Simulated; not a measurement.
# Na_Zn in ZnO (P6_3mc), charge 0

Wanted: the geometry of Na_Zn at charge 0 in ZnO (P6_3mc), and the states that it brings. We take a cell of 72 host atoms with 1 Zn taken out and 1 Na put in.

Method: plane-wave PAW DFT, r2SCAN; relaxation and single points of a defect supercell.

### 1. Set-up

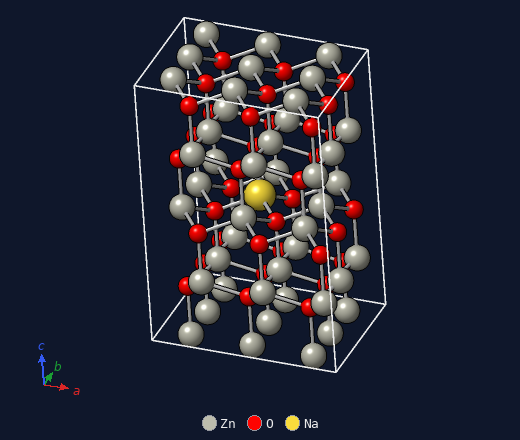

Start, viewed slightly off an axis; zinc light grey, oxygen red, sodium yellow. Some periodic images of atoms are drawn too.

The cell holds 72 atoms: 35 Zn, 36 O and 1 Na. Cell: a = 9.705 Å, b = 9.705 Å, c = 10.424 Å, α = 90.0°, β = 90.0°, γ = 120.0°. It derives from ZnO (space group P6_3mc). Nearest the centre at fractional (0.444, 0.556, 0.500): Na38 at 0.00 Å, O11 at 1.97 Å, O43 at 1.97 Å, O35 at 1.97 Å, O40 at 1.98 Å, Zn9 at 3.21 Å, Zn41 at 3.21 Å, Zn13 at 3.21 Å.

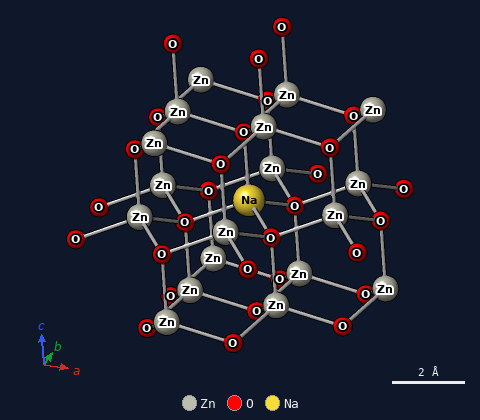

The atoms within 5 Å of the centre.

Screening for the image-charge correction: ε∞ = (5.30, 5.30, 5.34), ε0 = (10.07, 10.07, 10.93), from a response run on this crystal (DFPT, PBEsol) at that run's own cell.

The cell's shortest repeat is 9.7 Å.

The run is spin-polarised, with the moment locked to 1 μB.

### 2. Relaxing the atoms, r2SCAN

Random displacements of about 0.05 Å break the site symmetry at the start, so that the relaxation can reach a distorted minimum if there is one. Forces are taken at one point at (¼, ¼, ¼). The electron count is odd, so at least one spin is unpaired; this run locks the moment at 1 μB.

Contents of q0_M1.relax/input.yaml:

```yaml
crystal:
  lattice:
    - [9.70468648, 0.0, 0.0]
    - [-4.85234324, 8.40450503, 0.0]
    - [0.0, 0.0, 10.424417]
  atoms:
    - { symbol: Zn, position: [0.22222222, 0.11111111, 0.25020876] }
    - { symbol: Zn, position: [0.11111111, 0.22222222, 0.00020876] }
    - { symbol: O, position: [0.22222222, 0.11111111, 0.43994624] }
    - { symbol: O, position: [0.11111111, 0.22222222, 0.18994624] }
    - { symbol: Zn, position: [0.22222222, 0.11111111, 0.75020876] }
    - { symbol: Zn, position: [0.11111111, 0.22222222, 0.50020876] }
    - { symbol: O, position: [0.22222222, 0.11111111, 0.93994624] }
    - { symbol: O, position: [0.11111111, 0.22222222, 0.68994624] }
    - { symbol: Zn, position: [0.22222222, 0.44444444, 0.25020876] }
    - { symbol: Zn, position: [0.11111111, 0.55555556, 0.00020876] }
    - { symbol: O, position: [0.22222222, 0.44444444, 0.43994624] }
    - { symbol: O, position: [0.11111111, 0.55555556, 0.18994624] }
    - { symbol: Zn, position: [0.22222222, 0.44444444, 0.75020876] }
    - { symbol: Zn, position: [0.11111111, 0.55555556, 0.50020876] }
    - { symbol: O, position: [0.22222222, 0.44444444, 0.93994624] }
    - { symbol: O, position: [0.11111111, 0.55555556, 0.68994624] }
    - { symbol: Zn, position: [0.22222222, 0.77777778, 0.25020876] }
    - { symbol: Zn, position: [0.11111111, 0.88888889, 0.00020876] }
    - { symbol: O, position: [0.22222222, 0.77777778, 0.43994624] }
    - { symbol: O, position: [0.11111111, 0.88888889, 0.18994624] }
    - { symbol: Zn, position: [0.22222222, 0.77777778, 0.75020876] }
    - { symbol: Zn, position: [0.11111111, 0.88888889, 0.50020876] }
    - { symbol: O, position: [0.22222222, 0.77777778, 0.93994624] }
    - { symbol: O, position: [0.11111111, 0.88888889, 0.68994624] }
    - { symbol: Zn, position: [0.55555556, 0.11111111, 0.25020876] }
    - { symbol: Zn, position: [0.44444444, 0.22222222, 0.00020876] }
    - { symbol: O, position: [0.55555556, 0.11111111, 0.43994624] }
    - { symbol: O, position: [0.44444444, 0.22222222, 0.18994624] }
    - { symbol: Zn, position: [0.55555556, 0.11111111, 0.75020876] }
    - { symbol: Zn, position: [0.44444444, 0.22222222, 0.50020876] }
    - { symbol: O, position: [0.55555556, 0.11111111, 0.93994624] }
    - { symbol: O, position: [0.44444444, 0.22222222, 0.68994624] }
    - { symbol: Zn, position: [0.55555556, 0.44444444, 0.25020876] }
    - { symbol: Zn, position: [0.44444444, 0.55555556, 0.00020876] }
    - { symbol: O, position: [0.55555556, 0.44444444, 0.43994624] }
    - { symbol: O, position: [0.44444444, 0.55555556, 0.18994624] }
    - { symbol: Zn, position: [0.55555556, 0.44444444, 0.75020876] }
    - { symbol: Na, position: [0.44444444, 0.55555556, 0.50020876] }
    - { symbol: O, position: [0.55555556, 0.44444444, 0.93994624] }
    - { symbol: O, position: [0.44444444, 0.55555556, 0.68994624] }
    - { symbol: Zn, position: [0.55555556, 0.77777778, 0.25020876] }
    - { symbol: Zn, position: [0.44444444, 0.88888889, 0.00020876] }
    - { symbol: O, position: [0.55555556, 0.77777778, 0.43994624] }
    - { symbol: O, position: [0.44444444, 0.88888889, 0.18994624] }
    - { symbol: Zn, position: [0.55555556, 0.77777778, 0.75020876] }
    - { symbol: Zn, position: [0.44444444, 0.88888889, 0.50020876] }
    - { symbol: O, position: [0.55555556, 0.77777778, 0.93994624] }
    - { symbol: O, position: [0.44444444, 0.88888889, 0.68994624] }
    - { symbol: Zn, position: [0.88888889, 0.11111111, 0.25020876] }
    - { symbol: Zn, position: [0.77777778, 0.22222222, 0.00020876] }
    - { symbol: O, position: [0.88888889, 0.11111111, 0.43994624] }
    - { symbol: O, position: [0.77777778, 0.22222222, 0.18994624] }
    - { symbol: Zn, position: [0.88888889, 0.11111111, 0.75020876] }
    - { symbol: Zn, position: [0.77777778, 0.22222222, 0.50020876] }
    - { symbol: O, position: [0.88888889, 0.11111111, 0.93994624] }
    - { symbol: O, position: [0.77777778, 0.22222222, 0.68994624] }
    - { symbol: Zn, position: [0.88888889, 0.44444444, 0.25020876] }
    - { symbol: Zn, position: [0.77777778, 0.55555556, 0.00020876] }
    - { symbol: O, position: [0.88888889, 0.44444444, 0.43994624] }
    - { symbol: O, position: [0.77777778, 0.55555556, 0.18994624] }
    - { symbol: Zn, position: [0.88888889, 0.44444444, 0.75020876] }
    - { symbol: Zn, position: [0.77777778, 0.55555556, 0.50020876] }
    - { symbol: O, position: [0.88888889, 0.44444444, 0.93994624] }
    - { symbol: O, position: [0.77777778, 0.55555556, 0.68994624] }
    - { symbol: Zn, position: [0.88888889, 0.77777778, 0.25020876] }
    - { symbol: Zn, position: [0.77777778, 0.88888889, 0.00020876] }
    - { symbol: O, position: [0.88888889, 0.77777778, 0.43994624] }
    - { symbol: O, position: [0.77777778, 0.88888889, 0.18994624] }
    - { symbol: Zn, position: [0.88888889, 0.77777778, 0.75020876] }
    - { symbol: Zn, position: [0.77777778, 0.88888889, 0.50020876] }
    - { symbol: O, position: [0.88888889, 0.77777778, 0.93994624] }
    - { symbol: O, position: [0.77777778, 0.88888889, 0.68994624] }
  host:
    repeats: [3, 3, 2]
    atoms:
      - { symbol: Zn, position: [0.66666667, 0.33333333, 0.50041752] }
      - { symbol: Zn, position: [0.33333333, 0.66666667, 0.00041752] }
      - { symbol: O, position: [0.66666667, 0.33333333, 0.87989248] }
      - { symbol: O, position: [0.33333333, 0.66666667, 0.37989248] }
basis:
  ecutwfc: 500
  xc_grid: 2
hamiltonian:
  xc: r2scan
  pseudopotentials: { kind: paw, paw: { folder: soft_1 } }
kpoints:
  mp_grid: { grid: [1, 1, 1], shift: [0.25, 0.25, 0.25] }
magnetization:
  spin_polarized: true
  initial_magnetization: 1
  spin_locking: { lock_magnetization: hard }
scf:
  occupations: { method: fixed }
  max_iter: 100
output:
  forces: true
  charged_corrections:
    epsilon: [5.3, 5.3, 5.34]
    static_epsilon: [10.07, 10.07, 10.93]
    defect_position: [0.444444, 0.555556, 0.500209]
relax:
  f_tol: 0.02
  max_steps: 80
  random_displacement: { amplitude: 0.05, seed: 7920 }
checkpoint:
  write: "../q0_M1.relax.run"
  compress: false
  write_wavefunctions: true
  write_every: 100000
```

Launch:

```console
$ dft run input.yaml --threads 8 --pin off --max-ram 15073MiB --backend cpu --events-out ev --progress --plain --runs-dir out
```

Numbers of over 12 decimals in the logs are rounded to 6 here.

What it wrote:

```text
[... repeated set-up lines and file paths are left out, and long positions are rounded to six places ...]
Warning: This run holds its total moment fixed (magnetization.spin_locking.lock_magnetization: hard) and mixes its density by anderson or broyden (scf.mixing.algorithm, typed or taken by auto). [...]
Engine: dft, aarch64-unknown-linux-gnu
Pseudopotentials: kind: paw
Pseudopotential: Zn, paw, valence charge 12, recommended cutoff 500 eV (meta_gga), soft_1/Zn.paw
Pseudopotential: O, paw, valence charge 6, recommended cutoff 500 eV (meta_gga), soft_1/O.paw
Pseudopotential: Na, paw, valence charge 9, recommended cutoff 500 eV (meta_gga), soft_1/Na.paw
Functional definition: r2SCAN
  parameter k0 = 0.174
  parameter k1 = 0.065
  parameter a1 = 4.9479
  exchange = r2scan_x(k0 = k0, k1 = k1, a1 = a1)
  correlation = r2scan_c
Crystal: 72 atoms, lattice volume = 850.248 Å³
Basis set: ecut = 500 eV, 21561 PW (Γ), exchange–correlation on 144×144×160 points (8 copies of the dense FFT grid, shifted against one another)
Bands: 395, of which v1, the nominal top of the filled ones, is band 323 counted from 1 (322 counted from 0)
Symmetry: 1 space group operations
k-points: 1
Non-local potential: Zn, projectors of the file, l = 0: 2, l = 1: 2, l = 2: 3, l = 3: 1
Non-local potential: O, projectors of the file, l = 0: 2, l = 1: 2, l = 2: 1
Non-local potential: Na, projectors of the file, l = 0: 3, l = 1: 2, l = 2: 1
PAW form: soft (Blöchl's): semilocal exchange-correlation on the pseudo side does not see the compensation charge
PAW frozen core: Zn, regenerated for the run's functional (the file was generated under x = pbe(κ = 0.804, μ = 0.219515), c = pbe(β = 0.066725))
PAW frozen core: O, regenerated for the run's functional (the file was generated under x = pbe(κ = 0.804, μ = 0.219515), c = pbe(β = 0.066725))
PAW frozen core: Na, regenerated for the run's functional (the file was generated under x = pbe(κ = 0.804, μ = 0.219515), c = pbe(β = 0.066725))
PAW one-centre angular grid: Zn, 590 points (default); XC on 160 Gauss nodes
PAW one-centre angular grid: O, 302 points (default); XC on 160 Gauss nodes
PAW one-centre angular grid: Na, 302 points (default); XC on 317 of its mesh's 2451 points in the sphere
Initial density: superposition of atomic densities (chi_scale 0.1, normalization cell, long waves kept (reshape's long-wave potential 0.05 eV rms))
Starting moments: Σ|m| = 1 μB on 72 of 72 sites
Initial wavefunctions: pseudopotential atomic-orbital guess
Functional: x = r2scan, c = r2scan; τ floored in thin density (d = 2e-4 eV/Å³)
SCF iter   1: F=—  HF=-138396.200636 eV  |F-HF|=—  |Δ(HF+E_count)|=         —  Δρ=6.28e-2 (↑6.13e-2 ↓6.28e-2)  dr2=7.21e1  dr2_τ=4.00e-1  dr2_m=2.94e-2  M=1.000 μB ∫|m|=1.056 μB  β_m=1.20  ethr=3.10e-3  ⟨swp⟩=5.0  Hψ=2874  notcnv=0  defer=138
preconditioner: auto → Resta (q_TF=auto, 2.606 Å⁻¹)  ε∞=5.6  [insulator: Δε(μ)=0.026 eV  Ē_g=15.005 eV  n_scr=242 (ndim 8)  ℏωp=32.3 eV  f_vac=0.000  ε∞_Penn≈5.6]
spin=Collinear: Resta preconditioning applied to the charge; magnetization (m = ρ↑ − ρ↓) channel mixes plain (no charge-response kernel on spin).
SCF iter   2: F=—  HF=-138380.599052 eV  |F-HF|=—  |Δ(HF+E_count)|=    1.56e1  Δρ=3.32e-2 (↑3.32e-2 ↓3.25e-2)  dr2=2.35e1  dr2_τ=9.61e-2  dr2_m=6.30e-3  M=1.000 μB ∫|m|=1.197 μB  β_m=1.20  ethr=3.10e-3  ⟨swp⟩=2.0  Hψ=1511  notcnv=0  defer=139  κ⁻¹=1.0e0(r=1)
SCF iter   3: F=—  HF=-138377.697356 eV  |F-HF|=—  |Δ(HF+E_count)|=    2.90e0  Δρ=9.61e-3 (↑9.18e-3 ↓9.61e-3)  dr2=3.19e0  dr2_τ=1.74e-2  dr2_m=6.45e-3  M=1.000 μB ∫|m|=1.255 μB  β_m=1.20  ethr=3.10e-3  ⟨swp⟩=2.0  Hψ=1511  notcnv=0  defer=139  κ⁻¹=1.8e-2(r=2)
SCF iter   4: F=—  HF=-138377.151791 eV  |F-HF|=—  |Δ(HF+E_count)|=   5.46e-1  Δρ=4.59e-3 (↑4.56e-3 ↓4.59e-3)  dr2=6.28e-1  dr2_τ=7.88e-3  dr2_m=4.55e-3  M=1.000 μB ∫|m|=1.230 μB  β_m=1.20  ethr=4.94e-4  ⟨swp⟩=2.0  Hψ=1306  notcnv=0  defer=140  κ⁻¹=1.0e-2(r=3)
SCF iter   5: F=—  HF=-138377.437547 eV  |F-HF|=—  |Δ(HF+E_count)|=   2.86e-1  Δρ=3.90e-3 (↑3.90e-3 ↓3.89e-3)  dr2=2.52e-1  dr2_τ=2.01e-3  dr2_m=6.18e-4  M=1.000 μB ∫|m|=1.241 μB  β_m=1.20  ethr=9.74e-5  ⟨swp⟩=2.0  Hψ=1305  notcnv=0  defer=141  κ⁻¹=1.4e-3(r=4)
SCF iter   6: F=—  HF=-138377.533150 eV  |F-HF|=—  |Δ(HF+E_count)|=   9.56e-2  Δρ=1.86e-3 (↑1.66e-3 ↓1.86e-3)  dr2=6.65e-2  dr2_τ=5.89e-4  dr2_m=1.01e-3  M=1.000 μB ∫|m|=1.243 μB  β_m=1.20  ethr=3.90e-5  ⟨swp⟩=2.0  Hψ=1307  notcnv=0  defer=141  κ⁻¹=7.9e-4(r=5)
SCF iter   7: F=—  HF=-138377.516957 eV  |F-HF|=—  |Δ(HF+E_count)|=   1.62e-2  Δρ=7.13e-4 (↑6.75e-4 ↓7.13e-4)  dr2=1.15e-2  dr2_τ=1.18e-4  dr2_m=2.71e-4  M=1.000 μB ∫|m|=1.243 μB  β_m=1.20  ethr=1.03e-5  ⟨swp⟩=2.5  Hψ=1308  notcnv=0  defer=141  κ⁻¹=1.6e-4(r=6)
SCF iter   8: F=—  HF=-138377.511390 eV  |F-HF|=—  |Δ(HF+E_count)|=   5.57e-3  Δρ=4.47e-4 (↑4.29e-4 ↓4.47e-4)  dr2=3.00e-3  dr2_τ=5.10e-5  dr2_m=1.25e-4  M=1.000 μB ∫|m|=1.243 μB  β_m=1.20  ethr=1.78e-6  ⟨swp⟩=2.0  Hψ=1307  notcnv=0  defer=141  κ⁻¹=1.1e-4(r=7)
SCF iter   9: F=—  HF=-138377.515308 eV  |F-HF|=—  |Δ(HF+E_count)|=   3.92e-3  Δρ=3.81e-4 (↑3.57e-4 ↓3.81e-4)  dr2=1.73e-3  dr2_τ=1.92e-5  dr2_m=1.59e-5  M=1.000 μB ∫|m|=1.242 μB  β_m=1.20  ethr=4.65e-7  ⟨swp⟩=2.0  Hψ=1436  notcnv=0  defer=132  κ⁻¹=1.4e-5(r=8)
[...]
relax step   2: F+E_penalty+E_count = -138378.54707972 eV  Δ(F+E_penalty+E_count) = -1.025e0 eV  max|allowed force component| = 1.461e0 eV/Å  Δτ_max = 0.0711 Å  (9 SCF iters, dr2 threshold 1.00e-4 eV, accepted)
relax step   3: F+E_penalty+E_count = -138379.23593845 eV  Δ(F+E_penalty+E_count) = -6.889e-1 eV  max|allowed force component| = 9.592e-2 eV/Å  Δτ_max = 0.1288 Å  (9 SCF iters, dr2 threshold 1.00e-4 eV, accepted)
relax step   4: F+E_penalty+E_count = -138379.24060123 eV  Δ(F+E_penalty+E_count) = -4.663e-3 eV  max|allowed force component| = 2.514e-2 eV/Å  Δτ_max = 0.0145 Å  (9 SCF iters, dr2 threshold 5.75e-7 eV, accepted)
[...]
relax step   5: F+E_penalty+E_count = -138379.24102221 eV  Δ(F+E_penalty+E_count) = -4.210e-4 eV  max|allowed force component| = 8.391e-3 eV/Å  Δτ_max = 0.0025 Å  (9 SCF iters, accepted)
NSCF: frozen V_eff on 1 k-points
the band table was solved once a step of the walk had ended and its energy, with any forces and stress, was formed, with the checks that follow a solve (3068 applications of the Hamiltonian). They found nothing against the state; [...]
iter 1 solved again at ethr=1.19e-12 eV; its pass at ethr=3.10e-3 eV (dr2=7.70e-9 eV) is discarded
SCF iter   1: F=—  HF=-138379.241022 eV  |F-HF|=—  |Δ(HF+E_count)|=         —  Δρ=6.93e-7 (↑6.28e-7 ↓6.93e-7)  dr2=7.56e-9  dr2_τ=1.09e-10  dr2_m=1.55e-10  M=1.000 μB ∫|m|=1.241 μB  β_m=1.20  ethr=1.19e-12  ⟨swp⟩=2.0  Hψ=2830  notcnv=0
SCF iter   2: F=-138379.241022 eV  HF=-138379.241022 eV  |F-HF|=6.61e-9  |Δ(HF+E_count)|=   6.98e-9  Δρ=4.85e-7 (↑4.85e-7 ↓4.83e-7)  dr2=4.48e-9  dr2_τ=4.80e-11  dr2_m=7.88e-12  M=1.000 μB ∫|m|=1.241 μB  ethr=1.17e-12  ⟨swp⟩=2.0  Hψ=1443  notcnv=0
SCF 6 converged in 2 iterations: F = -138379.241022 eV  dr2 = 4.48e-9
NSCF: frozen V_eff on 1 k-points
the band table was solved once a step of the walk had ended and its energy, with any forces and stress, was formed, with the checks that follow a solve (2222 applications of the Hamiltonian). They found nothing against the state; [...]
SCF converged after 2 iterations
Stability not checked: this state was not tested for a lower state beside it, because the mixer in use, unlike msr1, does not test its closes by its own steps (another_mixer; see scf.mixing.algorithm and scf.lower_state_search)
Magnetization: 1.0000 μB (323.0000 up, 322.0000 down)
Absolute magnetization: 1.2451 μB (∫|ρ↑−ρ↓|, with the PAW one-centre terms)
Spin contamination: 0.0013 ħ² per cell (⟨S²⟩ above its minimum at these occupations)
Per-site moments (μB) at R_I (Å): [(0.00461447, 0.809769), (0.00314708, 0.808477), (0.023152, 0.811024), [... 69 left out ...]
Free energy (F): -138379.241022 eV
Harris-Foulkes:  -138379.241022 eV  (|F-HF|=6.61e-9)
Internal energy: -138379.241022 eV  (E = F + TS)
E sigma→0 (E₀):  -138379.241022 eV
Fermi energy:    6.564916 (↑ 6.562620, ↓ 6.564916) eV
--- Per-component energies (eV) ---
  E_band       = 581.673743
  E_kinetic    = 11309.478836
  E_local      = -79727.480645  (includes V_loc(G=0)·N_el)
  E_nonlocal   = 31254.370851
  E_hartree    = 30017.869190
  E_xc         = -5012.888821
  E_vxc        = -5491.823102  (∫ρ·V_xc dr)
  E_paw        = -73377.473419  (= ΣΔE_a)
  E_vpaw       = -17124.452473  (= ΣTr[D̂ρ^β])
  E_aug_tail   = 0.011635  (compensation charges beyond the density's cutoff)
  E_vtau       = 325.830547  (kinetic-family band-sum trace: ∫τ·v_τ [+ j·A + Jᵃ·Aᵃ] dr)
  E_ewald      = -52835.560912
  E_core_change = -7.567738  (= ΣΔE_core)
  E_smearing   = -0.000000  (= −TS)
  E_closure    = -0.000000  (closes the sum)
  Σ components = -138379.241022   (vs F -138379.241022, Δ=0.00e0)
--- Forces (eV/Å), atoms counted from 1 ---
  atom   1  Zn    -0.00040493     0.00242983    -0.00019382
  atom   2  Zn     0.00116146    -0.00219622    -0.00373797
  [... 6 atoms left out ...]
  atom   9  Zn    -0.00187091     0.00091461    -0.00466868
  [... 1 atom left out ...]
  atom  11  O      0.00337375     0.00031666     0.00093372
  [... 1 atom left out ...]
  atom  13  Zn     0.00385115     0.00038372    -0.00093290
  [... 19 atoms left out ...]
  atom  33  Zn    -0.00117224    -0.00031003    -0.00564097
  [... 1 atom left out ...]
  atom  35  O      0.00119953     0.00288134     0.00444731
  [... 2 atoms left out ...]
  atom  38  Na     0.00110951    -0.00457099    -0.00198084
  [... 1 atom left out ...]
  atom  40  O     -0.00040524     0.00251622    -0.00622761
  atom  41  Zn    -0.00037129    -0.00199847    -0.00228386
  [... 1 atom left out ...]
  atom  43  O      0.00008876    -0.00063706     0.00186542
  [... 1 atom left out ...]
  atom  45  Zn     0.00053665     0.00197482     0.00007703
  [... 27 atoms left out ...]
  max |Σ_I F_I| component: 2.60e-2 eV/Å
--- Band table (eV) ---
  k-point 0 ↑: bands = ["-44.1643", "-14.6861", "-14.6823", "-14.6691", [... 387 left out ...] "17.6720", "17.6896", "17.7939", "17.8617"]
  k-point 0 ↓: bands = ["-44.1633", "-14.6810", "-14.6791", "-14.6677", [... 387 left out ...] "17.6729", "17.6912", "17.7991", "17.8647"]
--- Relaxed structure (5 steps of the walk, 5 accepted, 0 SCFs on fresh bases) ---
  F+E_penalty+E_count = -138379.24102221 eV   max|allowed force component| = 8.391e-3 eV/Å
  atoms:
    - { symbol: Zn, position: [0.222071, 0.111390, 0.250437] }
    - { symbol: Zn, position: [0.110040, 0.221343, -0.000342] }
    [... 6 atoms left out ...]
    - { symbol: Zn, position: [0.221085, 0.444203, 0.248274] }
    [... 1 atom left out ...]
    - { symbol: O, position: [0.200317, 0.434251, 0.432149] }
    [... 1 atom left out ...]
    - { symbol: Zn, position: [0.222068, 0.444214, 0.751731] }
    [... 19 atoms left out ...]
    - { symbol: Zn, position: [0.555904, 0.443747, 0.248156] }
    [... 1 atom left out ...]
    - { symbol: O, position: [0.566604, 0.432899, 0.432304] }
    [... 2 atoms left out ...]
    - { symbol: Na, position: [0.444520, 0.555809, 0.500165] }
    [... 1 atom left out ...]
    - { symbol: O, position: [0.444476, 0.555259, 0.710357] }
    - { symbol: Zn, position: [0.555964, 0.778975, 0.248139] }
    [... 1 atom left out ...]
    - { symbol: O, position: [0.566017, 0.799966, 0.432093] }
    [... 1 atom left out ...]
    - { symbol: Zn, position: [0.555601, 0.777543, 0.751686] }
    [... 27 atoms left out ...]
```

Run time: 4.9 min. Hardware: 8 threads of Arm Neoverse V1, shared host; peak memory 5.1 GiB; 37 min of CPU time.

(Continued in part 2 of 2.)

[Logs are printed without paths, hosts, clocks, repeated set-up lines and the standing remarks that a program may print on its own settings, such as how far it seeks lower states.]

[Hosts, paths, dates, database ids (printed as entryN), source tags and the programs' standing remarks are cut or masked in the printed files.]

[A defect's name tells the site on which it was built; relaxed atoms can leave that site.]

[For some hosts the program warned that the k-mesh of the response run may be too coarse for force constants and the static dielectric constant; such warnings are not shown here.]
